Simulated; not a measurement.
# Relaxation around Pb on the Ge site in Ge₃N₄

Pb on the Ge site in Ge₃N₄, a crystal with space group P6₃/m: charge state +1, in a supercell of 56 atoms whose total spin moment was set to 1 μB. The atoms were relaxed with PBEsol.

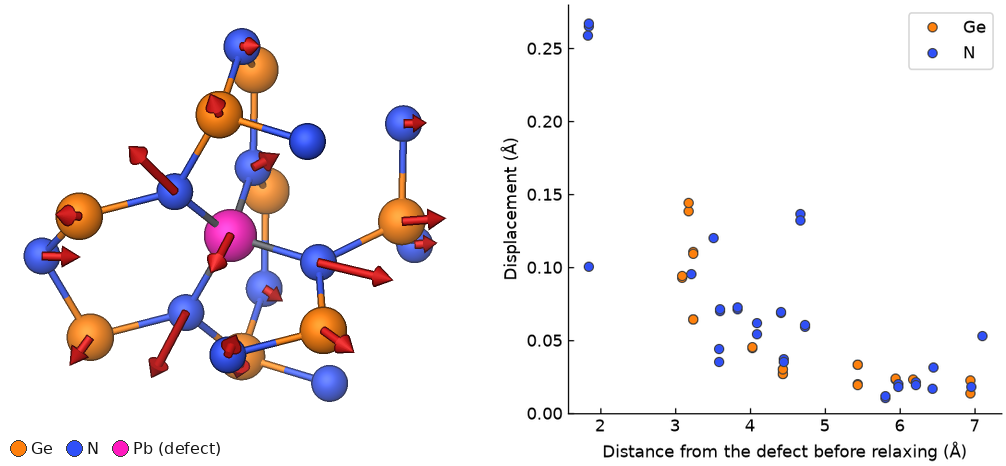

Left: the surroundings of the defect before relaxing, with arrows 6 times as long as the displacements. Right: how far each other atom moves.

The nearest neighbours of the Pb atom are four N. Their distance from it grows from 1.84 to 2.07 Å on average. Pb itself leaves the site's centre by 0.18 Å. The largest displacement of another atom is 0.27 Å; beyond 4.0 Å, half the shortest distance between a defect and its periodic image, no atom moves by more than 0.14 Å.

Cost of the run (relaxation of atoms, PBEsol, spin-polarised, Ge23PbN32, 56 atoms, charge +1, k-mesh 1×1×1, cutoff 420 eV): 4.8 min of wall time on 4 threads of Arm Neoverse V1, shared host.
